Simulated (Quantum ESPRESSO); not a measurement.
# Neighbours in Be, shell by shell

Be in the hexagonal space group P6₃/mmc, a = 2.227 Å and c = 3.518 Å. This is the relaxed structure, by LDA in Quantum ESPRESSO.

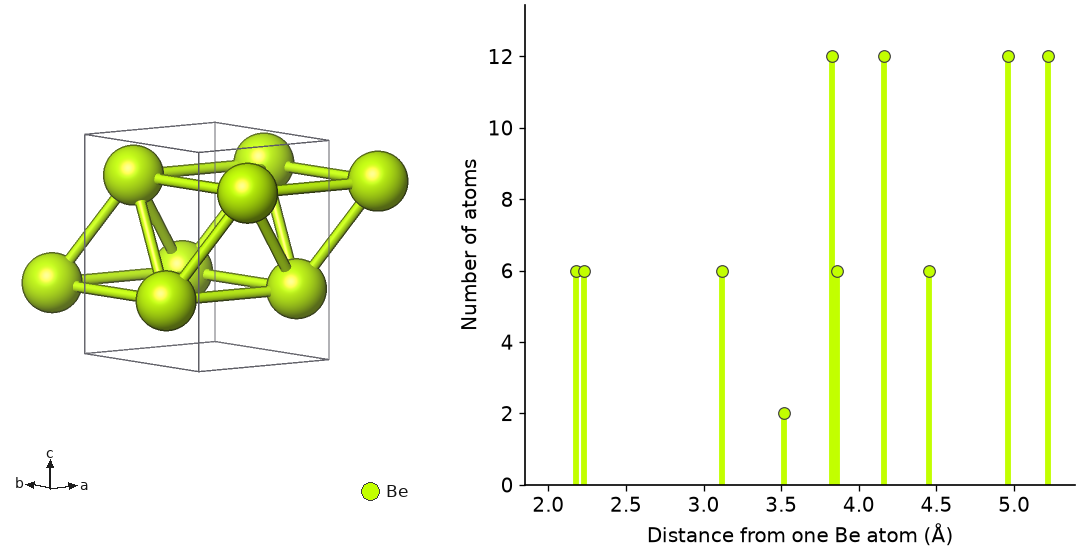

Counting outward from one Be, the atoms come in shells: 6 Be at 2.18 Å, 6 Be at 2.23 Å, 6 Be at 3.12 Å and 2 Be at 3.52 Å. A pair distribution function has its peaks at these distances, each broadened by the atoms' motion.

| distance (Å) | element | atoms |
| --- | --- | --- |
| 2.179 | Be | 6 |
| 2.227 | Be | 6 |
| 3.116 | Be | 6 |
| 3.518 | Be | 2 |
| 3.830 | Be | 12 |
| 3.858 | Be | 6 |
| 4.164 | Be | 12 |
| 4.454 | Be | 6 |
| 4.959 | Be | 12 |
| 5.221 | Be | 12 |

Measured cost: 6.3 s on 8 MPI ranks of Arm Neoverse V2, shared host (Quantum ESPRESSO's pw.x, cell relaxation, LDA, Be, 2 atoms, k-mesh 19×19×11, cutoff 612.3 eV).

[This study's Quantum ESPRESSO runs used version 7.5.]
